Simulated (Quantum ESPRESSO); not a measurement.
# Infrared and Raman spectrum of LiCl from first principles

LiCl, hexagonal, space group P6₃mc (No. 186), a = 3.798 Å and c = 6.038 Å. Zone-centre modes computed with LDA in Quantum ESPRESSO (a plane-wave cutoff of 898 eV and 6 × 6 × 4 k-points), at the computed lattice constants. Each line is drawn with a width of 10 cm⁻¹, chosen for the plot; the lines are those of transverse modes, and the longitudinal ones of polar modes lie higher.

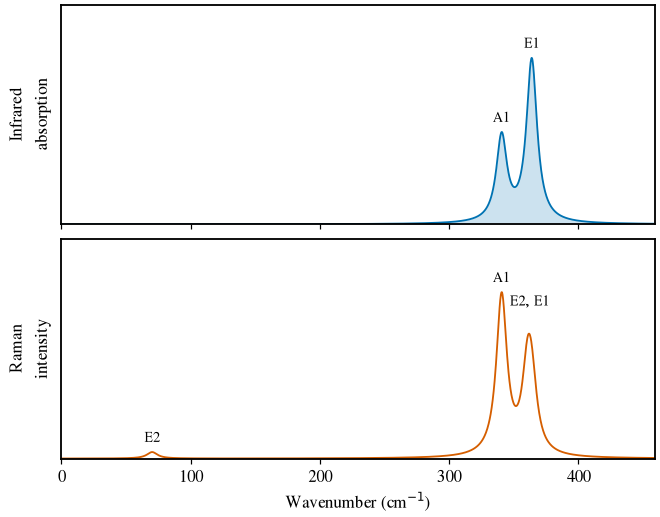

The primitive cell has four atoms, so there are 9 optical modes at the zone centre; they fall on six frequencies. In the infrared spectrum the E1 mode at 364.0 cm⁻¹ is the strongest. The strongest Raman line is the A1 one at 340.7 cm⁻¹. The crystal lacks a centre of inversion, which lets modes appear in both spectra: 341 and 364 cm⁻¹. The modes at 191 and 393 cm⁻¹ have next to no strength in either spectrum.

```
frequency (cm⁻¹)  modes  infrared (strongest = 100)  Raman (strongest = 100)
            70.2      2                           0                      4.0
           191.4      1                           0                        0
           340.7      1                          52                      100
           360.7      2                           0                       46
           364.0      2                         100                       35
           392.6      1                           0                        0
```

LiCl normally takes another structure (Fm3̄m).

Wall times in the study that this comes from, which may hold more runs than are used here (LDA, LiCl, 4 atoms, k-mesh 6×6×4, cutoff 66 Ry), on shared hosts:

| program | run | hardware | wall time |
| --- | --- | --- | --- |
| Quantum ESPRESSO's pw.x | SCF | 8 MPI ranks of Arm Neoverse V2 | 3.8 s |
| Quantum ESPRESSO's ph.x | phonons by linear response | 8 MPI ranks of Arm Neoverse V2 | 3.4 min |
| Quantum ESPRESSO's dynmat.x | zone-centre modes, IR and Raman | 1 thread of Arm Neoverse V2 | 0.47 s |

Each time is that of one step. Some steps read the files of earlier runs, which need not all be listed here.

[This study's Quantum ESPRESSO runs used a patched development version (8.0dev).]
